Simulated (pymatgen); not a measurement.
# BaFe₂S₂O seen with X-rays and with neutrons

BaFe₂S₂O, orthorhombic, space group Pmmn (No. 59), a = 4.112 Å, b = 9.844 Å and c = 6.689 Å (computed by DFT). The two patterns below are simulations from the same structure, for Cu Kα radiation (1.5418 Å) and neutrons of 1.594 Å (without magnetic scattering). The axis Q = 4π sin θ/λ doesn’t depend on the wavelength, so lines of the same planes stand at the same place.

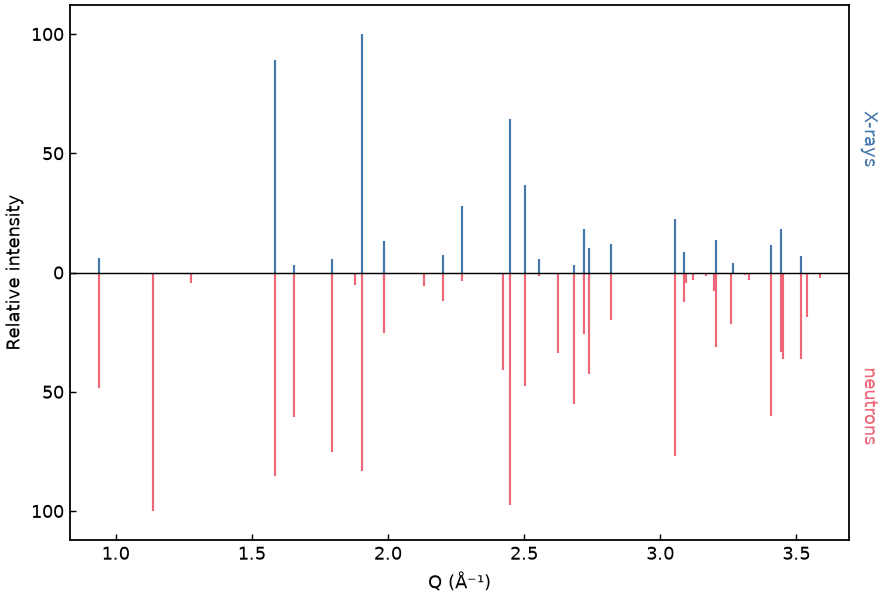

In the range that both cover, (111) (d = 3.301 Å) is the strongest line with X-rays and (011) (d = 5.533 Å) with neutrons. (101) goes from 6 % with X-rays to 75 % with neutrons. X-rays scatter from electrons, so Ba with 56 of them outweighs O with 8, and the atoms' scattering falls off towards high Q. Neutrons scatter from nuclei, without such a fall-off, and with scattering lengths that have nothing to do with the number of electrons: 5.1 fm for Ba, 9.4 fm for Fe, 2.8 fm for S and 5.8 fm for O. The X-ray pattern was computed with B factors of 0.6 to 1.1 Å², the neutron pattern with B factors of 1.3 to 2.1 Å². Both patterns are scaled to their strongest line in the range shown, and some weak lines are left out. The structure is taken as given: this run doesn't tell whether it is the form that the compound takes at room conditions.

Run times and hardware (pymatgen, BaFe2S2O), all on 1 thread of Arm Neoverse V2, shared host:

| run | wall time |
| --- | --- |
| X-ray powder pattern | 1.1 s |
| neutron powder pattern | 1.1 s |
